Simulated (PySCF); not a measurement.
# Np⁶²⁺, Pu⁶³⁺: ionisation energies with spin-orbit coupling

Aim: the ionisation energy of these ions from differences of total energies, at each level of theory, and how far each lands from the tabulated value where there is one.

The numbers are computed with PySCF 2.14.0 (two-component X2C-1e, generalised determinants), except any that are marked as measured or tabulated.

## (1) The system

- Elements: neptunium (Z = 93), plutonium (Z = 94)
- Basis: one for each species, given in its step
- Hamiltonian: two-component X2C-1e, Gaussian nucleus, no Breit or QED terms; spin-orbit coupling, run by run: off; screened by Boettger's factors
- Core shells frozen in the correlated runs: [Ne] (for Np⁶²⁺)
- State 1: Np⁶²⁺: [Ar] 3d10 4s2 4p1; 4p1/2 filled at m_j = +1/2
- State 2: Pu⁶³⁺: [Ar] 3d10 4s2 4p1; 4p1/2 filled at m_j = +1/2
- Needed too, but not shown: Np⁶³⁺ [Ar] 3d10 4s2 (1S), Pu⁶⁴⁺ [Ar] 3d10 4s2 (1S)
- Methods: GHF, GMP2

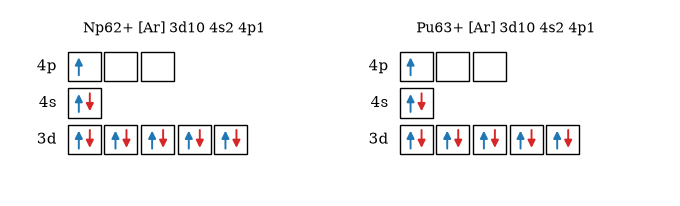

The shells outside the core, filled by Hund's rule for the drawing.

All steps ran in one process of a driver on top of PySCF, which takes the settings above as its task.

The integrals over 126 functions and the set-up took 0.76 s of CPU time.

## (2) Np⁶²⁺: the ladder of methods

Basis: an even-tempered Gaussian basis (16 s from 11 bohr⁻², ratio 2.8; 14 p from 15 bohr⁻², ratio 2.8; 8 d from 26 bohr⁻², ratio 2.8; 4 f from 59 bohr⁻², ratio 3).

#### GHF (spin-free)

Log:

```text
cycle= 1 E= -25438.1602697614  delta_E= -2.54e+04  |FDS-SDF|= 0.0964
cycle= 2 E= -25438.1682466403  delta_E= -0.00798  |FDS-SDF|= 0.00802
cycle= 3 E= -25438.1683301921  delta_E= -8.36e-05  |FDS-SDF|= 0.000688
cycle= 4 E= -25438.1683431023  delta_E= -1.29e-05  |FDS-SDF|= 0.000315
cycle= 5 E= -25438.1683555664  delta_E= -1.25e-05  |FDS-SDF|= 0.000311
cycle= 6 E= -25438.1683698007  delta_E= -1.42e-05  |FDS-SDF|= 0.00031
cycle= 7 E= -25438.1694177288  delta_E= -0.00105  |FDS-SDF|= 0.0169
cycle= 8 E= -25438.1693727177  delta_E= 4.5e-05  |FDS-SDF|= 0.0178
cycle= 9 E= -25438.1694021384  delta_E= -2.94e-05  |FDS-SDF|= 0.0172
cycle= 10 E= -25438.1696289262  delta_E= -0.000227  |FDS-SDF|= 0.0119
cycle= 11 E= -25438.1698162567  delta_E= -0.000187  |FDS-SDF|= 0.00654
cycle= 12 E= -25438.1698884302  delta_E= -7.22e-05  |FDS-SDF|= 0.000365
cycle= 13 E= -25438.1698886603  delta_E= -2.3e-07  |FDS-SDF|= 2.58e-07
cycle= 14 E= -25438.1698886603  delta_E= -4.73e-11  |FDS-SDF|= 2.26e-06
```

CPU time 13 s on a shared host, the integrals not counted.

Occupied spinors (without spin-orbit coupling the j labels only name the start):

```csv
spinor shell,electrons,mean energy (eV),weight of the nominal j,rms radius (bohr)
1s1/2,2,-123295.4,1.000,0.0150
2s1/2,2,-26398.9,1.000,0.0607
2p1/2,2,-22570.5,0.722,0.0577
2p3/2,4,-22567.0,0.861,0.0577
3s1/2,2,-9395.7,1.000,0.153
3p1/2,2,-8311.2,0.748,0.158
3p3/2,4,-8306.4,0.874,0.158
3d3/2,4,-7398.1,0.794,0.143
3d5/2,6,-7396.4,0.863,0.143
4s1/2,2,-4553.0,1.000,0.317
4p1/2,1,-4188.6,0.872,0.316
```

M_J = 1/2, ⟨J²⟩ = 1.135, ⟨L²⟩ = 2.001, ⟨S²⟩ = 0.750.

#### GMP2 (spin-free)

No log was kept for this step.

CPU time 5 s on a shared host, the integrals not counted.

With 21 electrons correlated and 78 very high virtual spinors dropped, the MP2 correlation energy is -0.88560 hartree. Largest pairs: 3d3/2-3d5/2 -0.1993, 3d5/2-3d5/2 -0.1285, 3d5/2-3p3/2 -0.0653, 3d3/2-3d3/2 -0.0520, 3d5/2-4s1/2 -0.0499.

#### GHF (screened spin-orbit)

Log:

```text
cycle= 1 E= -25533.8420064492  delta_E= -2.55e+04  |FDS-SDF|= 0.885
cycle= 2 E= -25533.8853997211  delta_E= -0.0434  |FDS-SDF|= 0.0176
cycle= 3 E= -25533.8855360657  delta_E= -0.000136  |FDS-SDF|= 0.00124
cycle= 4 E= -25533.8855373605  delta_E= -1.29e-06  |FDS-SDF|= 7.61e-05
cycle= 5 E= -25533.8855374002  delta_E= -3.97e-08  |FDS-SDF|= 5.96e-06
cycle= 6 E= -25533.8855374006  delta_E= -4.11e-10  |FDS-SDF|= 5.18e-07
```

It used 6.4 s of CPU time after the integrals (shared host).

The outer occupied spinors:

```csv
spinor shell,electrons,mean energy (eV),weight of the nominal j,rms radius (bohr)
2p3/2,4,-21506.4,1.000,0.0605
3s1/2,2,-9385.1,1.000,0.154
3p1/2,2,-9034.4,1.000,0.145
3p3/2,4,-8040.7,1.000,0.163
3d3/2,4,-7514.3,1.000,0.140
3d5/2,6,-7311.2,1.000,0.145
4s1/2,2,-4549.9,1.000,0.318
4p1/2,1,-4431.7,1.000,0.304
```

M_J = 1/2, ⟨J²⟩ = 0.750, ⟨L²⟩ = 2.147, ⟨S²⟩ = 0.896.

#### GMP2 (screened spin-orbit)

The driver printed no log here.

It used 1.8 s of CPU time after the integrals (shared host).

With 21 electrons correlated and 78 very high virtual spinors dropped, the MP2 correlation energy is -0.88820 hartree. Largest pairs: 3d3/2-3d5/2 -0.1881, 3d5/2-3d5/2 -0.1337, 3d5/2-3p3/2 -0.0678, 3d3/2-3d3/2 -0.0575, 3d5/2-4s1/2 -0.0500.

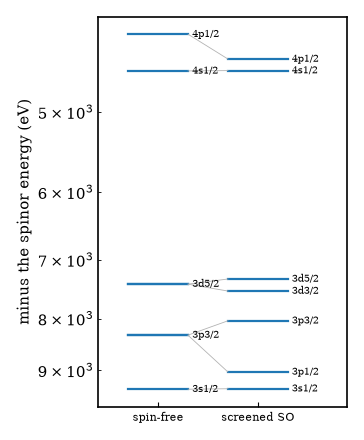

The highest 7 spinor levels of Np⁶²⁺ on a logarithmic scale, without and with spin-orbit coupling.

## (3) Pu⁶³⁺

Basis: an uncontracted even-tempered set (15 s from 12 bohr⁻², ratio 2.8; 14 p from 15 bohr⁻², ratio 2.8; 8 d from 27 bohr⁻², ratio 2.8; 4 f from 61 bohr⁻², ratio 3).

#### GHF (spin-free)

Log:

```text
cycle= 1 E= -26095.6151860105  delta_E= -2.61e+04  |FDS-SDF|= 0.101
cycle= 2 E= -26095.6231077209  delta_E= -0.00792  |FDS-SDF|= 0.00839
cycle= 3 E= -26095.6231855363  delta_E= -7.78e-05  |FDS-SDF|= 0.000673
cycle= 4 E= -26095.6231973880  delta_E= -1.19e-05  |FDS-SDF|= 0.000309
cycle= 5 E= -26095.6232088253  delta_E= -1.14e-05  |FDS-SDF|= 0.000306
cycle= 6 E= -26095.6232215568  delta_E= -1.27e-05  |FDS-SDF|= 0.000305
cycle= 7 E= -26095.6242239014  delta_E= -0.001  |FDS-SDF|= 0.0173
cycle= 8 E= -26095.6241920967  delta_E= 3.18e-05  |FDS-SDF|= 0.018
cycle= 9 E= -26095.6242236554  delta_E= -3.16e-05  |FDS-SDF|= 0.0173
cycle= 10 E= -26095.6244578178  delta_E= -0.000234  |FDS-SDF|= 0.0114
cycle= 11 E= -26095.6246295154  delta_E= -0.000172  |FDS-SDF|= 0.00616
cycle= 12 E= -26095.6246913497  delta_E= -6.18e-05  |FDS-SDF|= 0.000514
cycle= 13 E= -26095.6246917829  delta_E= -4.33e-07  |FDS-SDF|= 4.36e-07
cycle= 14 E= -26095.6246917830  delta_E= -6.55e-11  |FDS-SDF|= 2.26e-06
```

It used 12 s of CPU time after the integrals (shared host).

Occupied spinors (without spin-orbit coupling the j labels only name the start):

```csv
spinor shell,electrons,mean energy (eV),weight of the nominal j,rms radius (bohr)
1s1/2,2,-126553.1,1.000,0.0148
2s1/2,2,-27193.2,1.000,0.0597
2p1/2,2,-23177.0,0.722,0.0569
2p3/2,4,-23173.4,0.861,0.0569
3s1/2,2,-9690.9,1.000,0.151
3p1/2,2,-8556.4,0.748,0.155
3p3/2,4,-8551.6,0.874,0.156
3d3/2,4,-7616.1,0.794,0.141
3d5/2,6,-7614.5,0.863,0.141
4s1/2,2,-4706.8,1.000,0.311
4p1/2,1,-4315.4,0.871,0.314
```

M_J = 1/2, ⟨J²⟩ = 1.137, ⟨L²⟩ = 2.001, ⟨S²⟩ = 0.750.

#### GMP2 (spin-free)

The driver printed no log here.

CPU time 4.9 s on a shared host, the integrals not counted.

With 21 electrons correlated and 76 very high virtual spinors dropped, the MP2 correlation energy is -0.88573 hartree. Largest pairs: 3d3/2-3d5/2 -0.1996, 3d5/2-3d5/2 -0.1287, 3d5/2-3p3/2 -0.0654, 3d3/2-3d3/2 -0.0521, 3d5/2-4s1/2 -0.0499.

#### GHF (screened spin-orbit)

Log:

```text
cycle= 1 E= -26198.6677271828  delta_E= -2.62e+04  |FDS-SDF|= 0.929
cycle= 2 E= -26198.7132991710  delta_E= -0.0456  |FDS-SDF|= 0.0184
cycle= 3 E= -26198.7134319183  delta_E= -0.000133  |FDS-SDF|= 0.00131
cycle= 4 E= -26198.7134330994  delta_E= -1.18e-06  |FDS-SDF|= 7.16e-05
cycle= 5 E= -26198.7134331325  delta_E= -3.32e-08  |FDS-SDF|= 5.54e-06
cycle= 6 E= -26198.7134331329  delta_E= -3.17e-10  |FDS-SDF|= 4.54e-07
```

It used 6.1 s of CPU time after the integrals (shared host).

The outer occupied spinors:

```csv
spinor shell,electrons,mean energy (eV),weight of the nominal j,rms radius (bohr)
2p3/2,4,-22061.4,1.000,0.0597
3s1/2,2,-9679.4,1.000,0.151
3p1/2,2,-9323.1,1.000,0.143
3p3/2,4,-8271.7,1.000,0.161
3d3/2,4,-7738.1,1.000,0.138
3d5/2,6,-7524.5,1.000,0.143
4s1/2,2,-4703.4,1.000,0.311
4p1/2,1,-4572.9,1.000,0.300
```

M_J = 1/2, ⟨J²⟩ = 0.750, ⟨L²⟩ = 2.155, ⟨S²⟩ = 0.904.

#### GMP2 (screened spin-orbit)

The driver printed no log here.

It used 1.7 s of CPU time after the integrals (shared host).

With 21 electrons correlated and 76 very high virtual spinors dropped, the MP2 correlation energy is -0.88902 hartree. Largest pairs: 3d3/2-3d5/2 -0.1883, 3d5/2-3d5/2 -0.1338, 3d5/2-3p3/2 -0.0679, 3d3/2-3d3/2 -0.0575, 3d5/2-4s1/2 -0.0500.

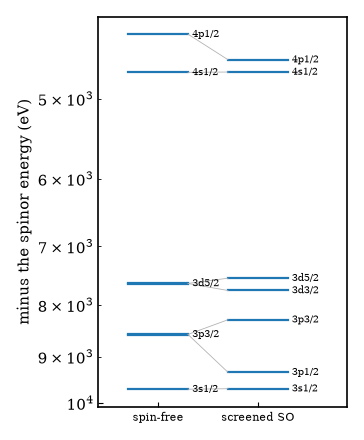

The highest 7 spinor levels of Pu⁶³⁺ on a logarithmic scale, without and with spin-orbit coupling.

## (4) The energy differences

Ionisation energy: Np⁶²⁺ [Ar] 3d10 4s2 4p1 [4p1/2^1, M_J = 1/2] → Np⁶³⁺ [Ar] 3d10 4s2.

```csv
method,value (eV),less the reference (eV)
GHF (spin-free),4188.1,-252.9
GMP2 (spin-free),4188.9,-252.1
GHF (screened spin-orbit),4431.1,-9.9
GMP2 (screened spin-orbit),4431.7,-9.3
```

Reference: 4441 ± 15 eV (theoretical estimate listed by NIST; NIST Atomic Spectra Database, ionization energies). For this ion Breit and QED terms and the two-electron picture change, all absent here, are large against electron correlation. The spin-free rows have the spin-orbit operator switched off.

Ionisation energy: Pu⁶³⁺ [Ar] 3d10 4s2 4p1 [4p1/2^1, M_J = 1/2] → Pu⁶⁴⁺ [Ar] 3d10 4s2.

```csv
method,value (eV),less the reference (eV)
GHF (spin-free),4314.9,-270.1
GMP2 (spin-free),4315.7,-269.3
GHF (screened spin-orbit),4572.3,-12.7
GMP2 (screened spin-orbit),4572.9,-12.1
```

Reference: 4585 ± 19 eV (theoretical estimate listed by NIST; NIST Atomic Spectra Database, ionization energies). For this ion Breit and QED terms and the two-electron picture change, all absent here, are large against electron correlation. The spin-free rows have the spin-orbit operator switched off.

The differences also use runs on Np⁶³⁺ [Ar] 3d10 4s2 (1S), Pu⁶⁴⁺ [Ar] 3d10 4s2 (1S), which are not shown here.

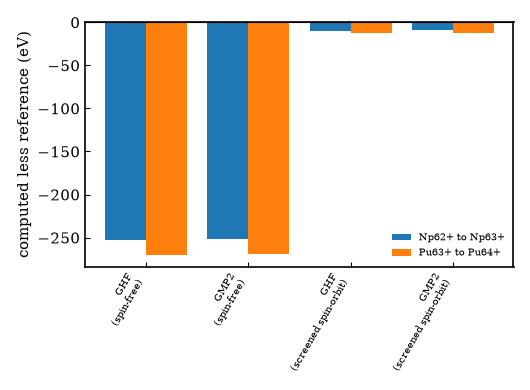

Computed less reference values by method, where the reference is not like for like or is itself uncertain.

## (5) Summary of results

```
                quantity                                                                              value
ionisation energy, Np⁶²⁺  GHF (spin-free) 4188.1, GMP2 (screened spin-orbit) 4431.7 eV; reference 4441 ± 15
ionisation energy, Pu⁶³⁺  GHF (spin-free) 4314.9, GMP2 (screened spin-orbit) 4572.9 eV; reference 4585 ± 19
```

What this shows: For the first difference the methods span 243.59 eV, from GHF (spin-free) (4188.1) to GMP2 (screened spin-orbit) (4431.7). The reference is uncertain or not like for like (spin-orbit coupling or other relativistic terms), so no ranking of close methods is drawn. Spin-orbit coupling moves the first difference by +242.731 eV at GMP2. The basis is finite, and no extrapolation was made.
